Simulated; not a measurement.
# CH4Si (singlet): wB97M-V, B2PLYP, RKS PBE0, RPA-PBE over a scan of the distance Si1–C2, cc-pVTZ

Aim: run CH4Si (singlet) with these functionals over a scan of the distance Si1–C2, and hold them against the top wave-function level at the same points.

Computed with an electronic-structure code, Gaussian basis. Level: cc-pVTZ, all electrons in the functionals, frozen cores in the correlation of double hybrids and RPA.

The runs, in order: wB97M-V, B2PLYP, RKS PBE0, RPA-PBE, at 1.701 Å; 1.868 Å; 2.004 Å; 2.536 Å; 3.455 Å; 4.999 Å.

### Step 1. What is computed

The geometry derives from a PBE0/def2-TZVP stationary point (not a proven minimum). One bond is set to the value named and the two fragments are kept rigid.

6 atoms, charge 0, spin multiplicity 1.

Atoms are counted from 1 here; the program's logs count them from 0.

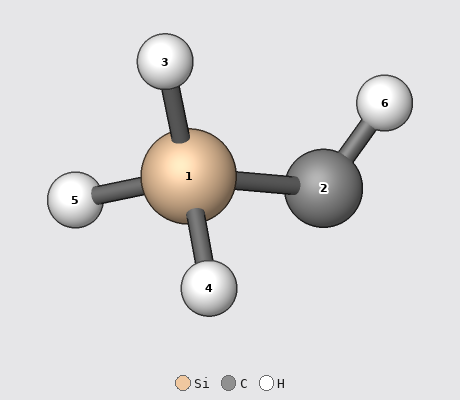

The geometry (silicon light orange, carbon grey, hydrogen white); atoms are numbered from 1 in the order of the file.

Coordinates:

```
Si    0.0000    0.0307    0.5270
C     0.0000   -0.1313   -1.3337
H     0.0000    1.3484    1.2278
H     1.2153   -0.7351    0.9276
H    -1.2153   -0.7351    0.9276
H     0.0000    0.8327   -1.8739
```

No dispersion term is added; wB97M-V holds VV10 nonlocal correlation.

The geometry shown and the zero of energy belong to the point 1.868 Å. The yardstick, UCCSD(T), and other wave-function levels (R restricted, U unrestricted, valence and pair active spaces) come from earlier runs.

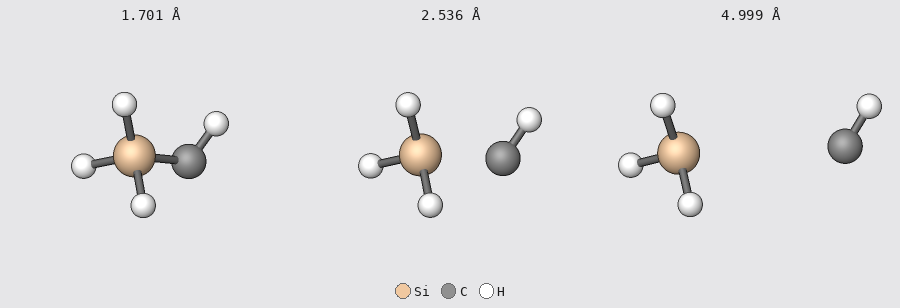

Three points of the scan; sticks are drawn by distance.

### Step 2. wB97M-V, 1.701 Å

The input, in.yaml:

```yaml
crystal:
  periodic: [false, false, false]
  atoms:
    - {symbol: Si, position_ang: [0.000000, 0.026384, 0.477968]}
    - {symbol: C, position_ang: [0.000000, -0.121141, -1.216623]}
    - {symbol: H, position_ang: [0.000000, 1.344161, 1.178797]}
    - {symbol: H, position_ang: [1.215343, -0.739344, 0.878608]}
    - {symbol: H, position_ang: [-1.215343, -0.739344, 0.878608]}
    - {symbol: H, position_ang: [0.000000, 0.842875, -1.756852]}
basis:
  gaussian: {orbitals: cc-pVTZ}
magnetization: {spin_polarized: true, initial_magnetization: 0}
hamiltonian: {xc: {name: wB97M-V}}
output: {orbitals: {seedname: orbitals}}
```

Command:

```bash
> dft run in.yaml --threads 2 --pin off --events-out ev --progress --plain --max-ram 24576MiB --backend cuda --devices 0, --max-vram 18GiB
```

Output (excerpt; [...] marks lines left out):

```text
Functional definition: wB97M-V
  name "wB97M-V"
  cite "Mardirossian & Head-Gordon, J. Chem. Phys. 144, 214110 (2016) doi:10.1063/1.4952647"
  cite "Becke, J. Chem. Phys. 107, 8554 (1997) doi:10.1063/1.475007"
  cite "Vydrov & Van Voorhis, J. Chem. Phys. 133, 244103 (2010) doi:10.1063/1.3521275"
  # Of w^i u^j: cxij and so on, Table III.
[...]
  gx(w, u) = 1 - cx + cx01*u + cx10*w
  gss(w, u) = css00 + css04*u^4 + css10*w + css20*w^2 + css43*w^4*u^3
  gos(w, u) = cos00 + cos10*w + (cos20 + cos21*u)*w^2 + (cos60 + cos61*u)*w^6
[...]
      + integral(e_c_pw_mod_opposite_spin*gos(b97_w_opposite, b97_u_opposite)) + vv10(b, c)
688 factors; their error is unknown
175 factors; integrals over basis functions are off by at most 1.4e-5 eV
[...]
mean field -8974.09810813 eV, -329.7920226117 hartree, gradient 4.7e-5 eV, S^2 0.562828; 5 other end points of the search recorded, 0 dependent functions left out
reference -8974.09814911 eV, -329.7920241174 hartree; 12, 12 occupied and 108, 108 virtual orbitals, 688 factors
Total energy: -8974.09814911 eV, -329.7920241174 hartree
```

Wall time 13 s (1 × H100 (card shared with other runs) with 2 threads of AMD EPYC 7R13, shared host); peak host memory 0.88 GiB.

From the report: ⟨S²⟩ of the determinant 0.563 (pure singlet: 0.00). The determinant of wB97M-V (⟨S²⟩ 0.56) is far from a pure spin state, so its energy mixes those of several spin states; that is harmless only where they are near-degenerate.

### Step 3. wB97M-V, 1.868 Å

The input, in.yaml:

```yaml
crystal:
  periodic: [false, false, false]
  atoms:
    - {symbol: Si, position_ang: [0.000000, 0.030650, 0.526970]}
    - {symbol: C, position_ang: [0.000000, -0.131335, -1.333717]}
    - {symbol: H, position_ang: [0.000000, 1.348427, 1.227799]}
    - {symbol: H, position_ang: [1.215343, -0.735078, 0.927610]}
    - {symbol: H, position_ang: [-1.215343, -0.735078, 0.927610]}
    - {symbol: H, position_ang: [0.000000, 0.832681, -1.873946]}
basis:
  gaussian: {orbitals: cc-pVTZ}
magnetization: {spin_polarized: true, initial_magnetization: 0}
hamiltonian: {xc: {name: wB97M-V}}
output: {orbitals: {seedname: orbitals}}
```

The command is unchanged.

Output (excerpt; [...] marks lines left out):

```text
Functional definition: wB97M-V
  name "wB97M-V"
  cite "Mardirossian & Head-Gordon, J. Chem. Phys. 144, 214110 (2016) doi:10.1063/1.4952647"
  cite "Becke, J. Chem. Phys. 107, 8554 (1997) doi:10.1063/1.475007"
  cite "Vydrov & Van Voorhis, J. Chem. Phys. 133, 244103 (2010) doi:10.1063/1.3521275"
  # Of w^i u^j: cxij and so on, Table III.
[...]
  gx(w, u) = 1 - cx + cx01*u + cx10*w
[...]
      + integral(e_c_pw_mod_opposite_spin*gos(b97_w_opposite, b97_u_opposite)) + vv10(b, c)
688 factors; their error is unknown
175 factors; integrals over basis functions are off by at most 1.5e-5 eV
[...]
mean field -8974.43506863 eV, -329.8044056816 hartree, gradient 2.3e-5 eV, S^2 0.534971; 5 other end points of the search recorded, 0 dependent functions left out
reference -8974.43511008 eV, -329.8044072049 hartree; 12, 12 occupied and 108, 108 virtual orbitals, 688 factors
Total energy: -8974.43511008 eV, -329.8044072049 hartree
```

It took 8.5 s on 1 × H100 (card shared with other runs) with 2 threads of AMD EPYC 7R13, shared host; peak host memory 0.87 GiB.

From the report: ⟨S²⟩ of the determinant 0.535 (pure singlet: 0.00). The determinant of wB97M-V (⟨S²⟩ 0.53) is far from a pure spin state, so its energy mixes those of several spin states; that is harmless only where they are near-degenerate.

### Step 4. wB97M-V, 2.004 Å

The input, in.yaml:

```yaml
crystal:
  periodic: [false, false, false]
  atoms:
    - {symbol: Si, position_ang: [0.000000, 0.034137, 0.567022]}
    - {symbol: C, position_ang: [0.000000, -0.139667, -1.429427]}
    - {symbol: H, position_ang: [0.000000, 1.351914, 1.267851]}
    - {symbol: H, position_ang: [1.215343, -0.731591, 0.967662]}
    - {symbol: H, position_ang: [-1.215343, -0.731591, 0.967662]}
    - {symbol: H, position_ang: [0.000000, 0.824349, -1.969656]}
basis:
  gaussian: {orbitals: cc-pVTZ}
magnetization: {spin_polarized: true, initial_magnetization: 0}
hamiltonian: {xc: {name: wB97M-V}}
output: {forces: true, orbitals: {seedname: orbitals}}
```

Same command.

Output:

```text
Functional definition: wB97M-V
  name "wB97M-V"
  cite "Mardirossian & Head-Gordon, J. Chem. Phys. 144, 214110 (2016) doi:10.1063/1.4952647"
  cite "Becke, J. Chem. Phys. 107, 8554 (1997) doi:10.1063/1.475007"
  cite "Vydrov & Van Voorhis, J. Chem. Phys. 133, 244103 (2010) doi:10.1063/1.3521275"
  # Of w^i u^j: cxij and so on, Table III.
  parameter omega = 0.3/bohr
  parameter cx = 0.15
  parameter cx01 = 1.007
  parameter cx10 = 0.259
  parameter css00 = 0.443
  parameter css04 = -1.437
  parameter css10 = -4.535
  parameter css20 = -3.390
  parameter css43 = 4.278
  parameter cos00 = 1.000
  parameter cos10 = 1.358
  parameter cos20 = 2.924
  parameter cos21 = -8.812
  parameter cos60 = -1.390
  parameter cos61 = 9.142
  parameter b = 6.0
  parameter c = 0.01
  gx(w, u) = 1 - cx + cx01*u + cx10*w
  gss(w, u) = css00 + css04*u^4 + css10*w + css20*w^2 + css43*w^4*u^3
  gos(w, u) = cos00 + cos10*w + (cos20 + cos21*u)*w^2 + (cos60 + cos61*u)*w^6
  exchange = spin_sum(e_x_unif_sr(omega)*gx(b97_w, b97_u_x)) + cx*exact_x_sr(omega) + exact_x_lr(omega)
  correlation = spin_sum(e_c_pw_mod_same_spin*gss(b97_w, b97_u_same))
      + integral(e_c_pw_mod_opposite_spin*gos(b97_w_opposite, b97_u_opposite)) + vv10(b, c)
688 factors; their error is unknown
175 factors; integrals over basis functions are off by at most 1.2e-5 eV
mean field evaluation 1: about -8973.5754 eV, gradient 1.0e1 eV
mean field evaluation 2: about -8973.9915 eV, gradient 6.1e0 eV
mean field evaluation 4: about -8974.2085 eV, gradient 2.1e-1 eV
mean field evaluation 8: about -8974.2210 eV, gradient 2.1e-2 eV
mean field evaluation 16: about -8974.2639 eV, gradient 5.0e-1 eV
mean field evaluation 32: about -8974.2099 eV, gradient 3.2e-2 eV
mean field -8974.30978140 eV, -329.7998014606 hartree, gradient 1.9e-5 eV, S^2 0.514172; 5 other end points of the search recorded, 0 dependent functions left out
the calculation of the forces begins
reference -8974.30982322 eV, -329.7998029976 hartree; 12, 12 occupied and 108, 108 virtual orbitals, 688 factors
Total energy: -8974.30982322 eV, -329.7998029976 hartree
Atom 0 at     0.000000     0.034137     0.567022 Å, force    -0.000000    -0.661961    -1.420613 eV/Å
Atom 1 at     0.000000    -0.139667    -1.429427 Å, force    -0.000000     0.683530     1.710922 eV/Å
Atom 2 at     0.000000     1.351914     1.267851 Å, force     0.000000    -0.080360    -0.299589 eV/Å
Atom 3 at     1.215343    -0.731591     0.967662 Å, force    -0.156329     0.143962     0.012705 eV/Å
Atom 4 at    -1.215343    -0.731591     0.967662 Å, force     0.156329     0.143962     0.012705 eV/Å
Atom 5 at     0.000000     0.824349    -1.969656 Å, force     0.000000    -0.229134    -0.016130 eV/Å
Dipole moment:    -0.000000     0.269828     0.095462 e Å
```

Wall time 9.5 s (1 × H100 (card shared with other runs) with 2 threads of AMD EPYC 7R13, shared host); peak host memory 0.87 GiB.

From the report: ⟨S²⟩ of the determinant 0.514 (pure singlet: 0.00). The determinant of wB97M-V (⟨S²⟩ 0.51) is far from a pure spin state, so its energy mixes those of several spin states; that is harmless only where they are near-degenerate.

From 1.868 Å: +0.125 eV.

### Step 5. wB97M-V, 2.536 Å

The input, in.yaml:

```yaml
crystal:
  periodic: [false, false, false]
  atoms:
    - {symbol: Si, position_ang: [0.000000, 0.047749, 0.723382]}
    - {symbol: C, position_ang: [0.000000, -0.172194, -1.803063]}
    - {symbol: H, position_ang: [0.000000, 1.365526, 1.424211]}
    - {symbol: H, position_ang: [1.215343, -0.717979, 1.124022]}
    - {symbol: H, position_ang: [-1.215343, -0.717979, 1.124022]}
    - {symbol: H, position_ang: [0.000000, 0.791822, -2.343292]}
basis:
  gaussian: {orbitals: cc-pVTZ}
magnetization: {spin_polarized: true, initial_magnetization: 0}
hamiltonian: {xc: {name: wB97M-V}}
output: {orbitals: {seedname: orbitals}}
```

The command is unchanged.

Output (excerpt; [...] marks lines left out):

```text
Functional definition: wB97M-V
  name "wB97M-V"
  cite "Mardirossian & Head-Gordon, J. Chem. Phys. 144, 214110 (2016) doi:10.1063/1.4952647"
  cite "Becke, J. Chem. Phys. 107, 8554 (1997) doi:10.1063/1.475007"
  cite "Vydrov & Van Voorhis, J. Chem. Phys. 133, 244103 (2010) doi:10.1063/1.3521275"
  # Of w^i u^j: cxij and so on, Table III.
[...]
  gx(w, u) = 1 - cx + cx01*u + cx10*w
[...]
      + integral(e_c_pw_mod_opposite_spin*gos(b97_w_opposite, b97_u_opposite)) + vv10(b, c)
688 factors; their error is unknown
175 factors; integrals over basis functions are off by at most 1.4e-5 eV
[...]
mean field -8972.79624923 eV, -329.7441801795 hartree, gradient 1.7e-5 eV, S^2 0.437164; 5 other end points of the search recorded, 0 dependent functions left out
reference -8972.79629255 eV, -329.7441817715 hartree; 12, 12 occupied and 108, 108 virtual orbitals, 688 factors
Total energy: -8972.79629255 eV, -329.7441817715 hartree
```

Wall time 13 s (1 × H100 (card shared with other runs) with 2 threads of AMD EPYC 7R13, shared host); peak host memory 0.87 GiB.

From the report: ⟨S²⟩ of the determinant 0.437 (pure singlet: 0.00).

From 1.868 Å: +1.639 eV.

### Step 6. wB97M-V, 3.455 Å

The input, in.yaml:

```yaml
crystal:
  periodic: [false, false, false]
  atoms:
    - {symbol: Si, position_ang: [0.000000, 0.071263, 0.993484]}
    - {symbol: C, position_ang: [0.000000, -0.228384, -2.448498]}
    - {symbol: H, position_ang: [0.000000, 1.389040, 1.694313]}
    - {symbol: H, position_ang: [1.215343, -0.694465, 1.394124]}
    - {symbol: H, position_ang: [-1.215343, -0.694465, 1.394124]}
    - {symbol: H, position_ang: [0.000000, 0.735632, -2.988727]}
basis:
  gaussian: {orbitals: cc-pVTZ}
magnetization: {spin_polarized: true, initial_magnetization: 0}
hamiltonian: {xc: {name: wB97M-V}}
output: {orbitals: {seedname: orbitals}}
```

The command is unchanged.

Output (excerpt; [...] marks lines left out):

```text
Functional definition: wB97M-V
  name "wB97M-V"
  cite "Mardirossian & Head-Gordon, J. Chem. Phys. 144, 214110 (2016) doi:10.1063/1.4952647"
  cite "Becke, J. Chem. Phys. 107, 8554 (1997) doi:10.1063/1.475007"
  cite "Vydrov & Van Voorhis, J. Chem. Phys. 133, 244103 (2010) doi:10.1063/1.3521275"
  # Of w^i u^j: cxij and so on, Table III.
[...]
  gx(w, u) = 1 - cx + cx01*u + cx10*w
[...]
      + integral(e_c_pw_mod_opposite_spin*gos(b97_w_opposite, b97_u_opposite)) + vv10(b, c)
688 factors; their error is unknown
175 factors; integrals over basis functions are off by at most 1.5e-5 eV
[...]
mean field -8971.06884133 eV, -329.6806991101 hartree, gradient 4.3e-6 eV, S^2 0.828352; 6 other end points of the search recorded, 0 dependent functions left out
reference -8971.06888796 eV, -329.6807008235 hartree; 12, 12 occupied and 108, 108 virtual orbitals, 688 factors
Total energy: -8971.06888796 eV, -329.6807008235 hartree
```

It took 8.5 s on 1 × H100 (card shared with other runs) with 2 threads of AMD EPYC 7R13, shared host; peak host memory 0.88 GiB.

From the report: ⟨S²⟩ of the determinant 0.828 (pure singlet: 0.00). The determinant of wB97M-V (⟨S²⟩ 0.83) is far from a pure spin state, so its energy mixes those of several spin states; that is harmless only where they are near-degenerate.

From 1.868 Å: +3.366 eV.

### Step 7. wB97M-V, 4.999 Å

The input, in.yaml:

```yaml
crystal:
  periodic: [false, false, false]
  atoms:
    - {symbol: Si, position_ang: [0.000000, 0.110769, 1.447278]}
    - {symbol: C, position_ang: [0.000000, -0.322787, -3.532885]}
    - {symbol: H, position_ang: [0.000000, 1.428546, 2.148107]}
    - {symbol: H, position_ang: [1.215343, -0.654959, 1.847918]}
    - {symbol: H, position_ang: [-1.215343, -0.654959, 1.847918]}
    - {symbol: H, position_ang: [0.000000, 0.641229, -4.073114]}
basis:
  gaussian: {orbitals: cc-pVTZ}
magnetization: {spin_polarized: true, initial_magnetization: 0}
hamiltonian: {xc: {name: wB97M-V}}
output: {orbitals: {seedname: orbitals}}
```

The command is unchanged.

Output (excerpt; [...] marks lines left out):

```text
Functional definition: wB97M-V
  name "wB97M-V"
  cite "Mardirossian & Head-Gordon, J. Chem. Phys. 144, 214110 (2016) doi:10.1063/1.4952647"
  cite "Becke, J. Chem. Phys. 107, 8554 (1997) doi:10.1063/1.475007"
  cite "Vydrov & Van Voorhis, J. Chem. Phys. 133, 244103 (2010) doi:10.1063/1.3521275"
  # Of w^i u^j: cxij and so on, Table III.
[...]
  gx(w, u) = 1 - cx + cx01*u + cx10*w
[...]
      + integral(e_c_pw_mod_opposite_spin*gos(b97_w_opposite, b97_u_opposite)) + vv10(b, c)
688 factors; their error is unknown
175 factors; integrals over basis functions are off by at most 1.9e-5 eV
[...]
mean field -8970.85852736 eV, -329.6729702141 hartree, gradient 3.1e-6 eV, S^2 0.999665; 7 other end points of the search recorded, 0 dependent functions left out
reference -8970.85857861 eV, -329.6729720975 hartree; 12, 12 occupied and 108, 108 virtual orbitals, 688 factors
Total energy: -8970.85857861 eV, -329.6729720975 hartree
```

Wall time 9 s (1 × H100 (card shared with other runs) with 2 threads of AMD EPYC 7R13, shared host); peak host memory 0.87 GiB.

From the report: ⟨S²⟩ of the determinant 1.000 (pure singlet: 0.00). The determinant of wB97M-V (⟨S²⟩ 1.00) is far from a pure spin state, so its energy mixes those of several spin states; that is harmless only where they are near-degenerate.

From 1.868 Å: +3.577 eV.

### Step 8. B2PLYP, 1.701 Å

The input, in.yaml:

```yaml
crystal:
  periodic: [false, false, false]
  atoms:
    - {symbol: Si, position_ang: [0.000000, 0.026384, 0.477968]}
    - {symbol: C, position_ang: [0.000000, -0.121141, -1.216623]}
    - {symbol: H, position_ang: [0.000000, 1.344161, 1.178797]}
    - {symbol: H, position_ang: [1.215343, -0.739344, 0.878608]}
    - {symbol: H, position_ang: [-1.215343, -0.739344, 0.878608]}
    - {symbol: H, position_ang: [0.000000, 0.842875, -1.756852]}
basis:
  gaussian: {orbitals: cc-pVTZ}
magnetization: {spin_polarized: true, initial_magnetization: 0}
hamiltonian: {xc: {name: B2PLYP}}
correlation: {electrons: outside_noble_gas}
```

Launched as before.

Output (excerpt; [...] marks lines left out):

```text
Functional definition: B2PLYP
  name "B2PLYP"
  cite "Grimme, J. Chem. Phys. 124, 034108 (2006) doi:10.1063/1.2148954"
  cite "Becke, Phys. Rev. A 38, 3098 (1988) doi:10.1103/PhysRevA.38.3098"
  cite "Lee, Yang & Parr, Phys. Rev. B 37, 785 (1988) doi:10.1103/PhysRevB.37.785"
[...]
675 factors; integrals over basis functions are off by at most 1.2e-3 eV
[...]
mean field -8968.97767266 eV, -329.6038500790 hartree, gradient 5.0e-6 eV, S^2 0.783863; 5 other end points of the search recorded, 0 dependent functions left out
6 core orbitals not correlated: weight in the atoms' cores, before any rotation towards them, 1.000 or more for the frozen orbitals, at most 0.000 for the correlated occupied ones
reference -8968.97781026 eV, -329.6038551356 hartree; 6, 6 occupied and 108, 108 virtual orbitals, 675 factors
second order -8.26228511 eV of doubles, -0.00000000 eV of singles
Total energy: -8971.20862724 eV, -329.6858361474 hartree
```

Run time: 9 s. Hardware: 1 × H100 (card shared with other runs) with 2 threads of AMD EPYC 7R13, shared host; peak host memory 0.78 GiB.

From the report: ⟨S²⟩ of the determinant 0.784 (pure singlet: 0.00). The determinant of B2PLYP (⟨S²⟩ 0.78) is far from a pure spin state, so its energy mixes those of several spin states; that is harmless only where they are near-degenerate.

[end of part 1 of 3]
